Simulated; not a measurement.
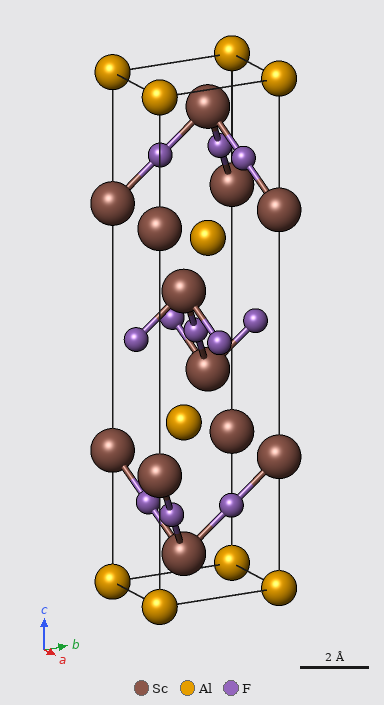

Ball-and-stick drawing of the structure, looking slightly off an axis. The conventional unit cell is drawn as a box. Cell: a = 5.09 Å, b = 5.09 Å, c = 15.29 Å, α = 90.00°, β = 90.00°, γ = 120.00°.

The cell started as a structure type filled with these elements by a generator (whether the compound takes this form wasn't checked). Earlier steps of the study, as a rule a relaxation of our own, may have changed the cell and positions, so they can lie some per cent off the listed ones. The program was used for an electronic-structure calculation on it.

> Notes on the structure:

Formula: Sc₂AlF₃. Symmetry: R-3m (No. 166), rhombohedral (trigonal R) lattice. Content of the cell: 6 Sc, 3 Al, 9 F (Z = 3). About every Sc there are three F in a trigonal pyramidal arrangement at about 2.0 Å. F is coordinated by two Sc in a linear arrangement at about 2.0 Å. The bonds build Sc2F3 layers parallel to (001); Al atoms stand without bonds in the drawing.

Results below were computed with DFT PBE, scalar-relativistic, plane waves, PAW; the settings were plane waves up to 420 eV, k-points about 0.12 Å⁻¹ apart, Gaussian smearing of 0.1 eV, no spin polarisation.

> Predict the gap.

A metal: bands cross the Fermi level.

> Give the Bader charge of each element.

Sc +1.71 e; Al -1.09 e; F -0.77 e.

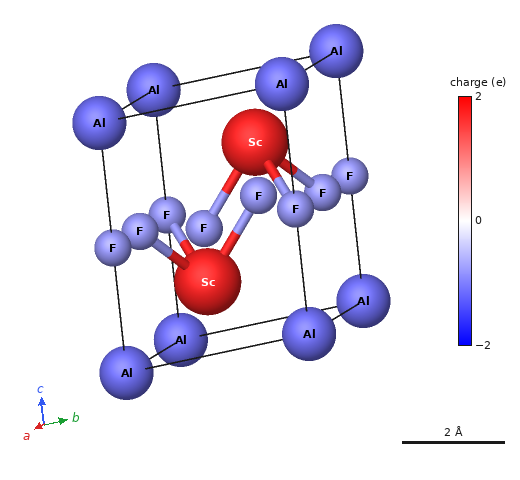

The atoms coloured by those charges. The run's cell of 6 atoms is drawn in a reduced setting, so axes and origin can differ from the first picture.

> Is the structure relaxed at this level of theory?

Yes. All forces vanish to within 0.01 eV/Å. The pressure is 0.0 GPa, close to zero.

Time and hardware: the PBE single point behind this (6 atoms in its input) needed 2.1 min on one thread of Arm Neoverse V2, with a peak memory of 1.1 GiB. The command was `dft run input.yaml --threads 1 --pin off --max-ram 2560MiB --backend cpu --events-out ev --progress --plain --runs-dir out`. The host was shared, and the program was a development build.
